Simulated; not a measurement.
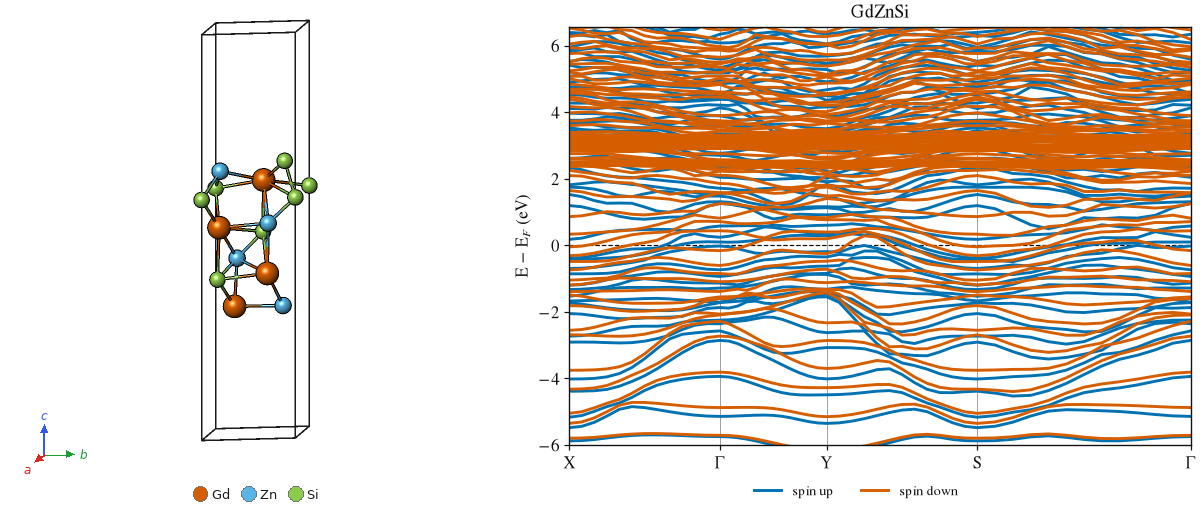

Band structure, beside the structure. Energies are counted from the Fermi level.

System: a (101) slab cut from GdZnSi (P-6m2), ended by Si above and Gd below, 12 atoms in the cell.

```
Gd Zn Si
1.0
     4.13364    0.00000    0.00000
    -2.06682    5.45056    0.00000
     0.00000    0.00000   25.34801
Gd Zn Si
4 4 4
Direct
  0.10925 0.21894 0.30340
  0.83815 0.67664 0.40285
  0.56031 0.12051 0.51117
  0.27689 0.55318 0.61768
  0.38892 0.77774 0.31005
  0.12377 0.24760 0.42233
  0.84334 0.68663 0.52696
  0.56642 0.13259 0.65030
  0.55093 0.10236 0.38293
  0.27351 0.54713 0.49081
  0.00005 0.00015 0.59293
  0.93890 0.87746 0.68209
```

Level of theory: DFT PBE+U, scalar-relativistic, plane waves, PAW, Ueff = 6 eV on Gd f, spin-polarised, 7×5×1 k mesh, 420 eV cutoff, Gaussian smearing of 0.1 eV.

> Metal, semiconductor or insulator?

A metal: bands cross the Fermi level along this path.

> On which lines of the path do bands cross the Fermi level?

Bands cross the Fermi level on every line of the path.

The run may have settled in a state above the lowest, so this need not be the ground state. Spin-orbit coupling is left out, which matters for Gd.

Time and hardware: the PBE+U single point behind this (12 atoms in its input) took 7 min on 8 threads of Arm Neoverse N1, with a peak memory of 7.1 GiB. Launch command: `dft run input.yaml --threads 8 --pin off --max-ram 14336MiB --backend cpu --events-out ev --progress --plain --runs-dir out`. The host was shared with other jobs. The program was a development build.
